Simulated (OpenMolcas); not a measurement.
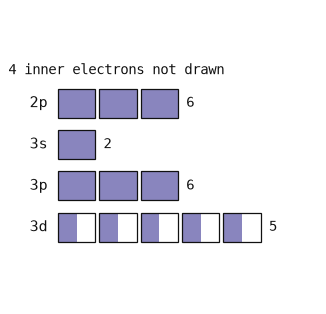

*The outer shells of the leading configuration of the lowest level: a box for each of the 2l + 1 orbitals, shaded by the share of the shell that is filled, with the electron count at the right.*

# Multiconfigurational calculation, with input and output: Co⁴⁺

Co⁴⁺, among 6 point charges of −1.3 e at 1.67 Å, tetragonal octahedron (D4h), axial distortion 0.91, whose field is part of the energies. Computed at this level: state-averaged SS-CASPT2, IPEA shift 0.25, imaginary shift 0.1 hartree, closed shells 3s 3p correlated, active space 5 electrons in the shell 3d, basis ANO-RCC-VTZP, DKH2 scalar Hamiltonian, spin-orbit coupling by RASSI with atomic mean-field integrals (OpenMolcas).

### The input
```
&GATEWAY
Coord
1

Co 0.0 0.0 0.0
Basis=ANO-RCC-VTZP
Group=XYZ
NoMove
AngMom=0.0 0.0 0.0
AMFI
XField
3 Angstrom 0
1.670000 0.000000 0.000000 -1.300000
0.000000 1.670000 0.000000 -1.300000
0.000000 0.000000 1.519700 -1.300000
&SEWARD
&RASSCF
FileOrb=start.orb
Symmetry=1
Spin=6
nActEl=5 0 0
Inactive=3 6
Ras2=5 0
CIRoot=1 1 1
SDav=1
CIMx=300
Iter=120 100
PrWF=0.3
OrbListing=Nothing
MaxOrb=0
LevShft=1.5
>>> COPY $Project.JobIph JOB001
&RASSCF
FileOrb=start.orb
Symmetry=1
Spin=4
nActEl=5 0 0
Inactive=3 6
Ras2=5 0
CIRoot=24 24 1
SDav=24
CIMx=300
Iter=120 100
PrWF=0.3
OrbListing=Nothing
MaxOrb=0
LevShft=1.5
>>> COPY $Project.JobIph JOB002
&RASSCF
FileOrb=start.orb
Symmetry=1
Spin=2
nActEl=5 0 0
Inactive=3 6
Ras2=5 0
CIRoot=75 75 1
SDav=75
CIMx=300
Iter=120 100
PrWF=0.3
OrbListing=Nothing
MaxOrb=0
LevShft=1.5
>>> COPY $Project.JobIph JOB003
&RASSI
NrOfJobIphs=3 1 24 75
1
1 2 3 4 5 6 7 8 9 10 11 12 13 14 15 16 17 18 19 20 21 22 23 24
1 2 3 4 5 6 7 8 9 10 11 12 13 14 15 16 17 18 19 20 21 22 23 24 25 26 27
28 29 30 31 32 33 34 35 36 37 38 39 40 41 42 43 44 45 46 47 48 49 50 51
52 53 54 55 56 57 58 59 60 61 62 63 64 65 66 67 68 69 70 71 72 73 74 75
IphNames
JOB001
JOB002
JOB003
EJob
SpinOrbit
DIPRint=1.0
SOCoupling=1000.0
Subsets=2
Property=9
'ANGMOM' 1 'ANGMOM' 2 'ANGMOM' 3 'MLTPL  1' 1 'MLTPL  1' 2 'MLTPL  1' 3
'AMFI' 1 'AMFI' 2 'AMFI' 3
SOProperty=3
'ANGMOM' 1 'ANGMOM' 2 'ANGMOM' 3
>>> COPY JOB001 $Project.JobIph
&CASPT2
Multistate=1 1
Frozen=2 3
IPEA=0.25
Imaginary=0.1
MaxIter=60
WThr=0.0 0.3 0.05
PrWF=0.5
NoMix
>>> COPY JOB002 $Project.JobIph
&CASPT2
Multistate=24 1 2 3 4 5 6 7 8 9 10 11 12 13 14 15 16 17 18 19 20 21 22
23 24
NoMult
Frozen=2 3
IPEA=0.25
Imaginary=0.1
MaxIter=60
WThr=0.0 0.3 0.05
PrWF=0.5
NoMix
>>> COPY JOB003 $Project.JobIph
&CASPT2
Multistate=75 1 2 3 4 5 6 7 8 9 10 11 12 13 14 15 16 17 18 19 20 21 22
23 24 25 26 27 28 29 30 31 32 33 34 35 36 37 38 39 40 41 42 43 44 45 46
47 48 49 50 51 52 53 54 55 56 57 58 59 60 61 62 63 64 65 66 67 68 69 70
71 72 73 74 75
NoMult
Frozen=2 3
IPEA=0.25
Imaginary=0.1
MaxIter=60
WThr=0.0 0.3 0.05
PrWF=0.5
NoMix
```

The file start.orb holds starting orbitals from an earlier step. A driver script formed the levels outside the program, from RASSI's spin-orbit matrix and the CASPT2 energies (for multi-state variants, the effective Hamiltonian), averaged over the components of each term or state. The log and the time are those of the CASPT2 step.

Hardware: 1 CPU thread, shared host.

Command:
```bash
OMP_NUM_THREADS=1 MOLCAS_MEM=1689 MOLCAS_PROJECT=a pymolcas a.inp > a.log  # once for each step of the input, in one work folder
```

### The program's output (extracts)
```
--- CASPT2 ---
Orbital specifications:
      -----------------------

      Symmetry species                           1   2
                                                ag  au
      Frozen orbitals                            2   3
      Inactive orbitals                          1   3
      Active orbitals                            5   0
      Secondary orbitals                        22  23
      Deleted orbitals                           0   0
      Number of basis functions                 30  29
Type of calculation                        SS-CASPT2
      Fock operator                              state-specific
      IPEA shift                                 0.25
      Real shift                                 0.00
      Imaginary shift                            0.10
      The input orbitals will be transformed to quasi-canonical
Reference energy:       -1398.2570844072
      E2 (Non-variational):      -0.3349236932
      Shift correction:          -0.0000474381
      E2 (Variational):          -0.3349711313
      Total energy:           -1398.5920555385
      Residual norm:              0.0000007616
      Reference weight:           0.96585
      Contributions to the CASPT2 correlation energy
      Active & Virtual Only:         -0.0597070526
      One Inactive Excited:          -0.1770722638
      Two Inactive Excited:          -0.0981443768
::    CASPT2 Root  1     Total energy:  -1398.59205554
--- CASPT2 ---
Orbital specifications:
      -----------------------

      Symmetry species                           1   2
                                                ag  au
      Frozen orbitals                            2   3
      Inactive orbitals                          1   3
      Active orbitals                            5   0
      Secondary orbitals                        22  23
      Deleted orbitals                           0   0
      Number of basis functions                 30  29
Type of calculation                        SS-CASPT2
      Fock operator                              state-specific
      IPEA shift                                 0.25
      Real shift                                 0.00
      Imaginary shift                            0.10
      The input orbitals will be transformed to quasi-canonical
Reference energy:       -1398.0718654420
      E2 (Non-variational):      -0.3497354615
      Shift correction:          -0.0000538206
      E2 (Variational):          -0.3497892821
      Total energy:           -1398.4216547241
      Residual norm:              0.0000006567
      Reference weight:           0.96361
      Contributions to the CASPT2 correlation energy
      Active & Virtual Only:         -0.0683070483
      One Inactive Excited:          -0.1813169319
      Two Inactive Excited:          -0.1001114813
Reference energy:       -1398.0718654420
      E2 (Non-variational):      -0.3497354563
      Shift correction:          -0.0000538205
      E2 (Variational):          -0.3497892769
      Total energy:           -1398.4216547189
      Residual norm:              0.0000006567
      Reference weight:           0.96361
      Contributions to the CASPT2 correlation energy
      Active & Virtual Only:         -0.0683070423
      One Inactive Excited:          -0.1813169310
      Two Inactive Excited:          -0.1001114831
::    CASPT2 Root  1     Total energy:  -1398.42165472
::    CASPT2 Root  2     Total energy:  -1398.42165472
::    CASPT2 Root  3     Total energy:  -1398.41957519
::    CASPT2 Root  4     Total energy:  -1398.41919037
::    CASPT2 Root  5     Total energy:  -1398.41648091
::    CASPT2 Root  6     Total energy:  -1398.41648091
::    CASPT2 Root  7     Total energy:  -1398.41543347
::    CASPT2 Root  8     Total energy:  -1398.41492350
::    CASPT2 Root  9     Total energy:  -1398.41332298
::    CASPT2 Root 10     Total energy:  -1398.38490298
::    CASPT2 Root 11     Total energy:  -1398.38490298
::    CASPT2 Root 12     Total energy:  -1398.38377021
::    CASPT2 Root 13     Total energy:  -1398.38510422
::    CASPT2 Root 14     Total energy:  -1398.37949725
::    CASPT2 Root 15     Total energy:  -1398.37855112
::    CASPT2 Root 16     Total energy:  -1398.37606278
::    CASPT2 Root 17     Total energy:  -1398.37606278
::    CASPT2 Root 18     Total energy:  -1398.30235436
::    CASPT2 Root 19     Total energy:  -1398.30205126
::    CASPT2 Root 20     Total energy:  -1398.30205126
::    CASPT2 Root 21     Total energy:  -1398.29790081
::    CASPT2 Root 22     Total energy:  -1398.29790081
::    CASPT2 Root 23     Total energy:  -1398.29484050
::    CASPT2 Root 24     Total energy:  -1398.28731399
--- CASPT2 ---
Orbital specifications:
      -----------------------

      Symmetry species                           1   2
                                                ag  au
      Frozen orbitals                            2   3
      Inactive orbitals                          1   3
      Active orbitals                            5   0
      Secondary orbitals                        22  23
      Deleted orbitals                           0   0
      Number of basis functions                 30  29
Type of calculation                        SS-CASPT2
      Fock operator                              state-specific
      IPEA shift                                 0.25
      Real shift                                 0.00
      Imaginary shift                            0.10
      The input orbitals will be transformed to quasi-canonical
Reference energy:       -1397.9918890972
      E2 (Non-variational):      -0.3515115314
      Shift correction:          -0.0000541693
      E2 (Variational):          -0.3515657007
      Total energy:           -1398.3434547980
      Residual norm:              0.0000002215
      Reference weight:           0.96354
      Contributions to the CASPT2 correlation energy
      Active & Virtual Only:         -0.0677000462
      One Inactive Excited:          -0.1908516287
      Two Inactive Excited:          -0.0929598565
Reference energy:       -1397.9918890972
      E2 (Non-variational):      -0.3515115329
      Shift correction:          -0.0000541693
      E2 (Variational):          -0.3515657023
      Total energy:           -1398.3434547995
      Residual norm:              0.0000002215
      Reference weight:           0.96354
      Contributions to the CASPT2 correlation energy
      Active & Virtual Only:         -0.0677000475
      One Inactive Excited:          -0.1908516289
      Two Inactive Excited:          -0.0929598565
::    CASPT2 Root  1     Total energy:  -1398.34345480
::    CASPT2 Root  2     Total energy:  -1398.34345480
::    CASPT2 Root  3     Total energy:  -1398.34149421
::    CASPT2 Root  4     Total energy:  -1398.34011221
::    CASPT2 Root  5     Total energy:  -1398.33829491
::    CASPT2 Root  6     Total energy:  -1398.33829491
::    CASPT2 Root  7     Total energy:  -1398.33711979
::    CASPT2 Root  8     Total energy:  -1398.33759541
::    CASPT2 Root  9     Total energy:  -1398.33759541
::    CASPT2 Root 10     Total energy:  -1398.33745078
::    CASPT2 Root 11     Total energy:  -1398.33582108
::    CASPT2 Root 12     Total energy:  -1398.33515829
::    CASPT2 Root 13     Total energy:  -1398.33281434
::    CASPT2 Root 14     Total energy:  -1398.32527381
::    CASPT2 Root 15     Total energy:  -1398.32527381
::    CASPT2 Root 16     Total energy:  -1398.32199729
::    CASPT2 Root 17     Total energy:  -1398.31803859
::    CASPT2 Root 18     Total energy:  -1398.31630629
::    CASPT2 Root 19     Total energy:  -1398.31087124
::    CASPT2 Root 20     Total energy:  -1398.30661991
::    CASPT2 Root 21     Total energy:  -1398.30661991
::    CASPT2 Root 22     Total energy:  -1398.30295400
::    CASPT2 Root 23     Total energy:  -1398.29872636
::    CASPT2 Root 24     Total energy:  -1398.29783000
::    CASPT2 Root 25     Total energy:  -1398.29783000
::    CASPT2 Root 26     Total energy:  -1398.28885155
::    CASPT2 Root 27     Total energy:  -1398.28747139
::    CASPT2 Root 28     Total energy:  -1398.28323517
::    CASPT2 Root 29     Total energy:  -1398.28323517
::    CASPT2 Root 30     Total energy:  -1398.27954731
```

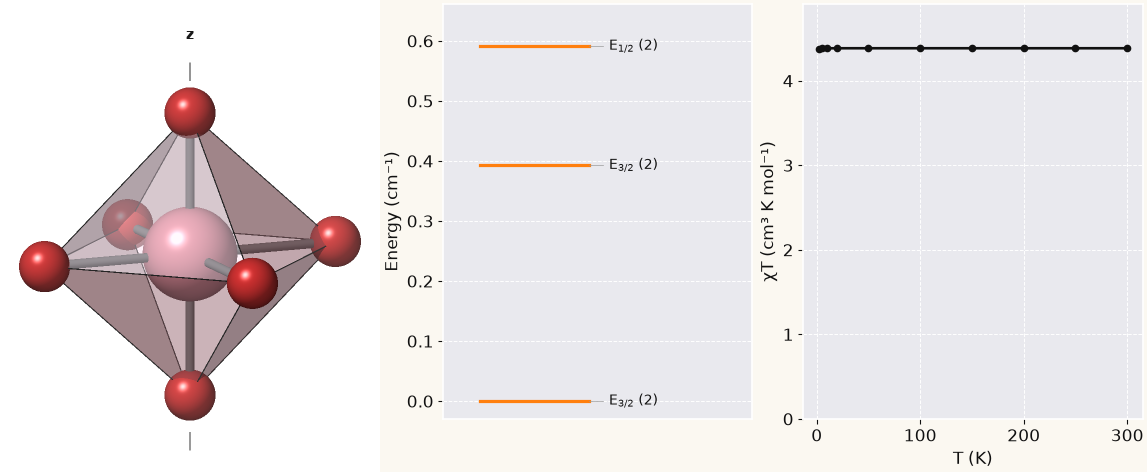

*Co⁴⁺ (3d⁵) among 6 point charges of −1.3 e at 1.67 Å, arranged as: tetragonal octahedron (D4h), axial distortion 0.91, with its levels and susceptibility. Labels give the representation in O, Td, D4 or D3 as the site allows (double group for half-integer spin) where it could be assigned and, in brackets, the degeneracy; spin-free states, where drawn, share the zero of the spin-orbit levels. Powder susceptibility by Van Vleck's formula.*

The ground level is E₃/₂, a Kramers doublet, 100 % from states of spin multiplicity 6. Its principal g values are 0.01, 0.01 and 10.01, easy-axis. The next level lies at 0.39 cm⁻¹ (E₃/₂). χT is 4.38 cm³ K mol⁻¹ at 2 K and 4.38 at 300 K, an effective moment of 5.92 μB.

### Results in brief

| quantity | value |
| --- | --- |
| outcome | converged |
| energy of the lowest spin-free term | −1398.59206 hartree |
| energy of the lowest spin-orbit level | −1398.59231 hartree |
| CASPT2 correlation energy | −0.3350 hartree |
| largest spread among components of a term | 0.0 cm⁻¹ |
| lowest reference weight | 0.955 |
| wall time | 7.6 s |

### Remarks

Caveats: point charges lack covalency, field too small at true ligand charges; small active space favours high spin, ground spin may be wrong.
